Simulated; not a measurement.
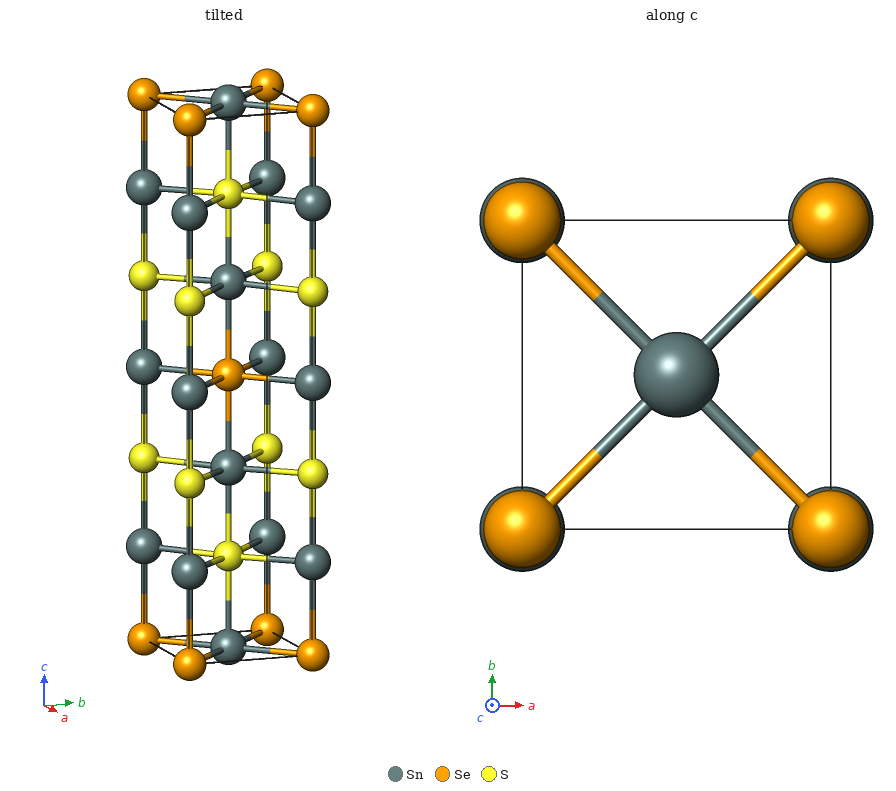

Drawn in the ball-and-stick manner and seen slightly off an axis and along the c axis. The conventional unit cell is drawn as a box. Cell: a = 4.19 Å, b = 4.19 Å, c = 17.76 Å, α = 90.00°, β = 90.00°, γ = 90.00°.

Starting structure: a structure type filled with these elements by a generator (whether the compound takes this form wasn't checked). Earlier steps of the study may have refined or changed the cell and positions. A calculation with the program used it as input.

Q: State composition, symmetry and coordination.

A: It has the composition Sn$_{3}$SeS$_{2}$. The lattice is body-centred tetragonal and the space group I4/mmm (No. 139). Atoms per cell: 12 (6 Sn, 2 Se, 4 S). About every Se there are six Sn in an octahedral arrangement at about 3.0 Å. S is linked to six Sn in an octahedral arrangement at about 2.9 to 3.0 Å. Sn takes two kinds of site: 4e with five S and one Se in an octahedral arrangement (about 2.9 to 3.0 Å to S, 3.0 Å to Se); 2b with four Se and two S in an octahedral arrangement (about 3.0 Å to Se, 3.0 Å to S). The bonds build a three-dimensional framework.

Run with an electronic-structure code, DFT PBE, scalar-relativistic, plane waves, PAW and these settings: wavefunction cutoff 420 eV, k-points about 0.18 Å⁻¹ apart, Gaussian smearing of 0.01 eV, no spin polarisation.

Q: Is it conducting or gapped at this level?

A: A semiconductor at this level, with a gap of 0.14 eV, indirect.

Q: Give the Bader charge of each element.

A: Sn +0.91 to +0.99 e; Se -0.87 e; S -1.01 e.

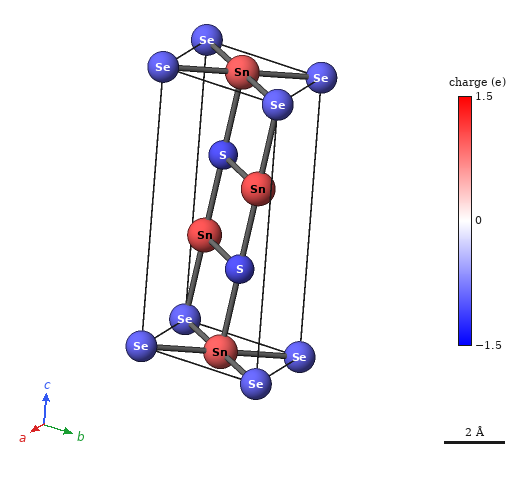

The atoms coloured by those charges. The run's cell of 6 atoms is drawn in a reduced setting, so axes and origin can differ from the first picture.

Q: Does this geometry sit at a stationary point of the energy?

A: Yes. All forces vanish to within 0.01 eV/Å. The pressure is 0.0 GPa, close to zero.

Run time: the PBE single point behind this (6 atoms in its input) took 3.9 min on one thread of Intel Xeon Platinum 8259CL (Skylake/Cascade Lake), with a peak memory of 1.6 GiB. Command: `dft run input.yaml --threads 1 --pin off --max-ram 2560MiB --backend cpu --events-out ev --progress --plain --runs-dir out`. The host was shared with other jobs. The program was a development build.
